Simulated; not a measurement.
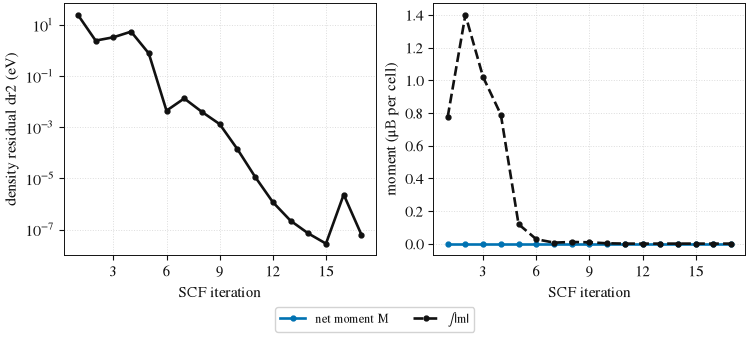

The plot shows the SCF iterations of a calculation: density residual dr2, magnetic moments. dr2 is the charge part; the magnetisation has a residual of its own.

Program: an electronic-structure code.

```
crystal:
  lattice:
    - [5.1837, 0.0, 0.0]
    - [0.0, 6.3184, 0.0]
    - [0.0, 0.0, 3.4808]
  atoms:
    - { symbol: Ni, position: [0.0, 0.0, 0.0], spin: 2.0 }
    - { symbol: Ni, position: [0.5, 0.5, 0.5], spin: -2.0 }
    - { symbol: Sb, position: [0.2189, 0.3593, 0.0] }
    - { symbol: Sb, position: [0.7811, 0.6407, 0.0] }
    - { symbol: Sb, position: [0.7189, 0.1407, 0.5] }
    - { symbol: Sb, position: [0.2811, 0.8593, 0.5] }
magnetization:
  spin_polarized: true
hamiltonian:
  xc: pbesol
  pseudopotentials: { kind: paw }
  hubbard: { sites: [{ species: Ni, l: d, u_eff: 2.6 }] }
basis:
  ecutwfc: 420
kpoints:
  mp_grid: { grid: [6, 5, 8] }
scf:
  occupations: { method: fermi_dirac, width: 0.1 }
  lower_state_search: "off"
output:
  forces: true
  stress: true
```

Command:
```bash
dft run input.yaml --threads 2 --pin off --max-ram 5120MiB --backend cpu --events-out ev --progress --plain --runs-dir out
```

Q: Was self-consistency reached?

A: The run converged; it took 17 iterations. The residual falls unevenly and jumps up by a factor of two or more twice on the way down, most sharply at step 16 (by a factor of about 80). The program keeps the magnetisation out of the quasi-Newton mixer until iteration 2 and then restarts the mixer with it. From the first spectrum the program read the system as a metal and chose the Kerker preconditioner.

Q: How do the moments develop?

A: The net moment stays at 0.00 μB per cell. ∫|m| ends at 0.0 μB, so the magnetism dies out.

Time and hardware: the run behind this (6 atoms in its input) took 75 s on 2 threads of Arm Neoverse V2, with a peak memory of 1.2 GiB. The host was shared, so the time is rough. The program was a development build.
